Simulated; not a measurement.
**Single-point calculation of CH4SSi**

CH4SSi, computed with RHF-CCSD(T), frozen core/def2-TZVPP.

The geometry comes from this level: PBE0-D4/def2-TZVP.

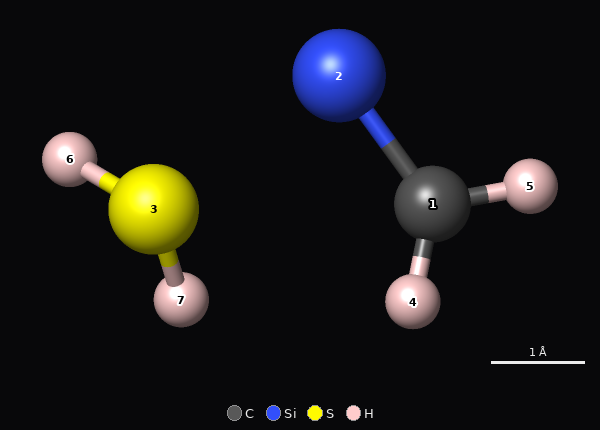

Fig. 1: The input geometry (ball-and-stick view, seen on its broad side; atoms are numbered from 1 in the order of the input). Bond lengths as drawn: C–H 1.09 Å, C–Si 1.73 Å and H–S 1.34 Å.

Input
```yaml
crystal:
  periodic: [false, false, false]
  atoms:
    - {symbol: C, position_ang: [-0.707445, 0.215614, -0.615746]}
    - {symbol: Si, position_ang: [-0.062418, 0.692758, 0.914038]}
    - {symbol: S, position_ang: [2.004960, -0.705027, 0.504042]}
    - {symbol: H, position_ang: [-0.329300, -0.445654, -1.390599]}
    - {symbol: H, position_ang: [-1.666919, 0.661876, -0.884044]}
    - {symbol: H, position_ang: [2.158203, -1.301432, 1.698920]}
    - {symbol: H, position_ang: [1.379224, -1.770075, -0.023926]}
basis:
  gaussian: {orbitals: def2-TZVPP}
correlation: {method: ccsd_t}
```

Hardware: 2 threads of Arm Neoverse V1, 95 GiB of memory available, shared host.

Launch command:
```bash
dft run in.yaml --threads 2 --pin off --events-out ev --progress --plain --max-ram 4352MiB
```

Output
```
Functional definition: HF
  name "HF"
  cite "Fock, Z. Phys. 61, 126 (1930) doi:10.1007/BF01340294"
  parent pbe
  exchange = exact_x
  correlation = 0
980 factors; integrals over basis functions are off by at most 8.4e-4 eV
mean field evaluation 1: about -19767.2877 eV, gradient 3.8e1 eV
mean field evaluation 2: about -19767.4490 eV, gradient 3.8e1 eV
mean field evaluation 4: about -19771.8614 eV, gradient 3.6e0 eV
mean field evaluation 8: about -19771.9573 eV, gradient 3.7e-1 eV
mean field evaluation 16: about -19771.9587 eV, gradient 1.4e-6 eV
mean field -19771.95871074 eV, -726.6060807047 hartree, gradient 1.4e-6 eV, S^2 0.000000; 0 other end points of the search recorded, 0 dependent functions left out; unrestricted orbitals would lower it
11 core orbitals not correlated: weight in the atoms' cores, before any rotation towards them, 1.000 or more for the frozen orbitals, at most 0.000 for the correlated occupied ones
reference -19771.95871074 eV, -726.6060807047 hartree; 9, 9 occupied and 151, 151 virtual orbitals, 980 factors
second order -12.73217045 eV of doubles, -0.00000000 eV of singles
cycle   1  -13.43510068 eV  change   -7.0e-1 eV  update   9.2e-2
cycle   2  -13.84861258 eV  change   -4.1e-1 eV  update   3.1e-2
cycle   3  -13.92037922 eV  change   -7.2e-2 eV  update   1.3e-2
cycle   4  -13.91647500 eV  change    3.9e-3 eV  update   3.8e-3
cycle   5  -13.91643187 eV  change    4.3e-5 eV  update   1.5e-3
cycle   6  -13.91628163 eV  change    1.5e-4 eV  update   5.9e-4
cycle   7  -13.91631313 eV  change   -3.2e-5 eV  update   2.5e-4
cycle   8  -13.91640011 eV  change   -8.7e-5 eV  update   9.6e-5
cycle   9  -13.91638906 eV  change    1.1e-5 eV  update   3.1e-5
cycle  10  -13.91637315 eV  change    1.6e-5 eV  update   1.2e-5
```

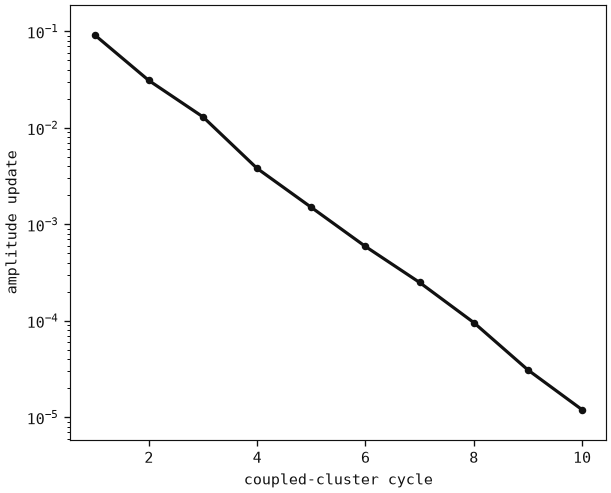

Fig. 2: Convergence of the coupled-cluster equations: amplitude update against the coupled-cluster cycle. The residual falls at every step.

```
perturbative correction -0.68043921 eV, -0.0250056797 hartree
Total energy: -19786.55552310 eV, -727.1425036648 hartree
```

Key numbers

- outcome: converged
- total energy: −19786.5555 eV
- mean-field energy: −19771.9587 eV
- CCSD correlation: −13.9164 eV
- (T) correction: −0.6804 eV
- T1 diagnostic: 0.014
- SCF solution under orbital rotations: stable within restricted orbitals
- wall time: 26 s (CPU time 50 s)
- peak memory: 1.3 GiB
